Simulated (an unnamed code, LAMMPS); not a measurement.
# Squeezing and shearing glassy 85GeO2-7MgO-7K2O (mol %) (79 atoms): runs compared

Aim: relax glassy 85GeO2-7MgO-7K2O (mol %) (79 atoms), then change its volume and shape to read moduli from the stress.

Computed with the unnamed code: Kohn-Sham DFT, LDA, PAW (set soft_2), plane waves.

## 1. The cell as built

The cell holds 79 atoms: 23 Ge, 2 Mg, 4 K and 50 O. Its edges and angles: a = 10.670 Å, b = 10.670 Å, c = 10.670 Å, α = 90.0°, β = 90.0°, γ = 90.0°. 79 atoms (23 Ge, 2 Mg, 4 K, 50 O) placed at random at 3.57 g/cm³, melted at 4000 K for 10 ps at fixed volume with the Morse and Coulomb pair potential with partial charges (Pedone, Malavasi, Menziani, Cormack and Segre, J. Phys. Chem. B 110, 11780 (2006)). Quenched from 4000 K to 300 K at 20 K/ps and fixed volume, held 10 ps at zero pressure.

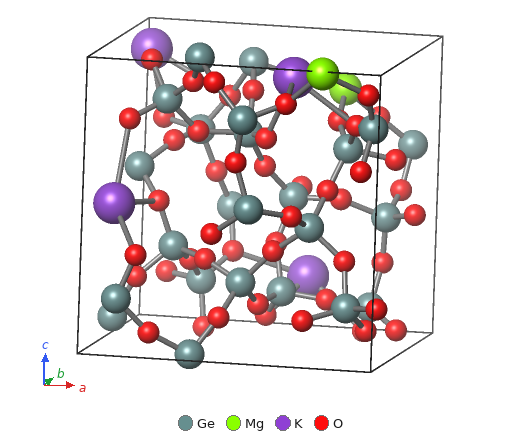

The cell as built. Some periodic images of atoms are drawn too.

Limits known from the start: The quench rate of 20 K/ps far exceeds what a furnace or splat quench reaches, so expect more defects and frozen-in strain than in a real sample. The starting topology of bonds comes from the classical model, and needn't be the one that DFT or experiment would give. Sampling is at Γ alone.

## 2. The reference run

The reference is a single point at the end of the relaxation.

Every strained cell starts from the geometry of this run, and its atoms are relaxed with the cell held.

Its input, with most atom lines left out:

```yaml
crystal:
  lattice:
    - [10.42276, 0.11769, 0.32451]
    - [0.11769, 10.10103, 0.10433]
    - [0.32451, 0.10433, 10.3435]
  atoms:
    - { symbol: Ge, position: [0.01959, 0.48055, 0.06831] }
    - { symbol: Ge, position: [0.30253, 0.97596, 0.38751] }
    - { symbol: Ge, position: [0.6817, 0.30195, 0.42419] }
    - { symbol: Ge, position: [0.5454, 0.62595, 0.17282] }
    - { symbol: Ge, position: [0.44454, 0.34081, 0.24809] }
    - { symbol: Ge, position: [0.05259, 0.58811, 0.55588] }
    - { symbol: Ge, position: [0.82429, 0.72795, 0.11] }
    [... atom lines 8 to 79 left out ...]
kpoints:
  mp_grid: { grid: [1, 1, 1] }
hamiltonian:
  xc: lda
scf:
  occupations: { method: fixed }
output:
  forces: true
  stress: true
  populations: true
  dos:
    method: { smearing: { sigma: 0.1 } }
    de: 0.1
    projected: { site_lists: { Ge: [Ge], K: [K], Mg: [Mg], O: [O] } }
  eigenvalues: true
  write_density: true
  write_potential: true
  volumetric_format: npy
  elf: true
```

| Item | Value |
| --- | --- |
| free energy per atom | -1702.7880 eV/atom |
| r.m.s. force component | 0.01248 eV/Å |
| pressure | -0.01415 GPa |

Filled and empty levels are parted by 2.11 eV (at Γ alone); a local or semilocal functional tends to put such gaps too low. In a disordered cell it changes from sample to sample, and tail or defect levels can set it.

## 3. The runs

Each row is one run, on 4 threads of Intel Xeon 6975P-C (Granite Rapids), shared host. The free energy is the program's total, comparable only between runs with the same functional, potentials and atoms.

| run | atoms | outcome | ionic steps, all passes | free energy (eV) | time | host memory (GiB) |
| --- | --- | --- | --- | --- | --- | --- |
| Single point at the start | 79 | converged | - | -134510.400 | 5.7 s | 1.5 |
| Cell and atoms relaxed | 79 | converged | 18 | -134520.252 | 89 s | 1.6 |
| Single point at the relaxed geometry | 79 | converged | - | -134520.252 | 8.9 s | 1.6 |
| Volume -3 % | 79 | converged | 14 | -134520.333 | 81 s | 1.5 |
| Volume +3 % | 79 | converged | 9 | -134520.116 | 52 s | 1.6 |
| Volume -6 % | 79 | converged | 17 | -134520.184 | 94 s | 1.5 |
| Volume +6 % | 79 | converged | 13 | -134519.844 | 81 s | 1.6 |
| Volume -10 % | 79 | converged | 20 | -134519.531 | 1.8 min | 1.5 |
| Stretched by 1 % along x | 79 | converged | 5 | -134520.226 | 29 s | 1.6 |
| Compressed by 1 % along x | 79 | converged | 4 | -134520.232 | 21 s | 1.6 |
| Sheared by 2 % in xy | 79 | converged | 5 | -134520.218 | 31 s | 1.6 |

In some runs the program notes that the SCF threshold is loose for the stress.

## 4. Pressure against volume

Atoms are relaxed at each volume, in the scaled cell.

| volume change (%) | volume (Å³/atom) | energy change (meV/atom) | pressure (GPa) | largest move on relaxing (Å) | bonds | gap (eV) |
| --- | --- | --- | --- | --- | --- | --- |
| -10 | 12.391 | 9.13 | 3.41 | 1.26 | 146 | 2.40 |
| -6 | 12.942 | 0.86 | 1.41 | 1.09 | 144 | 2.38 |
| -3 | 13.355 | -1.02 | 0.42 | 0.88 | 143 | 2.41 |
| +0 | 13.768 | 0.00 | -0.01 | - | 142 | 2.11 |
| +3 | 14.181 | 1.72 | -1.21 | 0.16 | 141 | 2.01 |
| +6 | 14.594 | 5.17 | -1.94 | 0.48 | 136 | 1.97 |

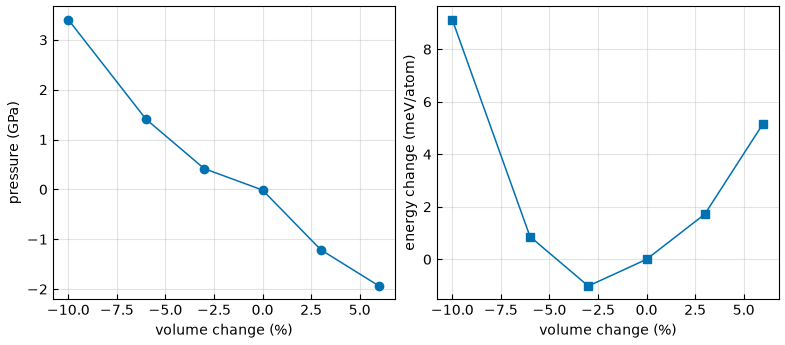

Pressure and energy against volume.

## 5. Uniaxial strain and shear

Stress (GPa, compression positive) less that of the relaxed cell, atoms relaxed:

| strain | xx | yy | zz | xy | energy change (meV/atom) |
| --- | --- | --- | --- | --- | --- |
| stretched by 1 % along x | -0.816 | -0.396 | -0.371 | 0.002 | 0.34 |
| compressed by 1 % along x | 0.870 | 0.367 | 0.406 | 0.008 | 0.26 |
| sheared by 2 % in xy | -0.093 | -0.179 | -0.136 | -0.580 | 0.44 |

## 6. What came out

The bulk modulus, from the slope of pressure against ln V over the three points nearest the relaxed volume, is 27.1 GPa; between neighbouring points the slope runs 46, 32, 14, 41 and 25 GPa from the smallest volume up, without a steady fall, so no pressure derivative is given. The count of bonds runs from 136 to 146 over the series, so at some points contacts cross the cutoffs. At -10 %, -6 % and -3 % some atom moved by over 0.5 Å on relaxing, so those points may sit in another local minimum. At -3 % the energy lies below that of a less strained cell, so the structure found a lower minimum there. The curvature of the energy over the same three points gives 9.10 GPa instead, so stress and energy disagree and the modulus is uncertain by that much. The gap goes from 2.40 eV at the smallest volume to 1.97 eV at the largest, -3.1 eV per unit of ln V by a straight line, not monotonically (lowest 1.97, highest 2.41 eV), on the run's k-points. In the Cartesian axes of the cell, finite differences give C11 = 84.3, C12 = 38.1, C13 = 38.9 and C66 = 29.0 GPa (the shear of 2 % is the engineering strain, εxy = 0.01). The mean of C11, C12 and C13, which equals the bulk modulus in a cubic or isotropic solid, is 53.8 GPa: it lies 99 % over the bulk modulus from the volumes. For an isotropic solid C66 would equal (C11 − C12)/2 = 23.1 GPa; so small a sample needn't be isotropic, and C66 rests on one shear. With the bulk modulus and C66 as K and G, Young's modulus would be about 64 GPa and Poisson's ratio 0.11.

**Limits.** Strains are finite and relaxations stop at the force tolerance of the input, which can leave moduli too stiff; they are those of a static cell at zero temperature. Volumes are changed with the cell's shape held, so in an anisotropic solid the modulus lies over the one under free hydrostatic load. The program notes that the SCF threshold of the relaxations is loose for the stress.

The DFT runs together took 10 min of wall time.

[Logs are printed without paths, hosts, clocks, repeated set-up lines and the standing remarks that a program may print on its own settings, such as how far it seeks lower states.]

[Hosts, paths, dates, database ids (printed as entryN), source tags and the programs' standing remarks are cut or masked in the printed files.]
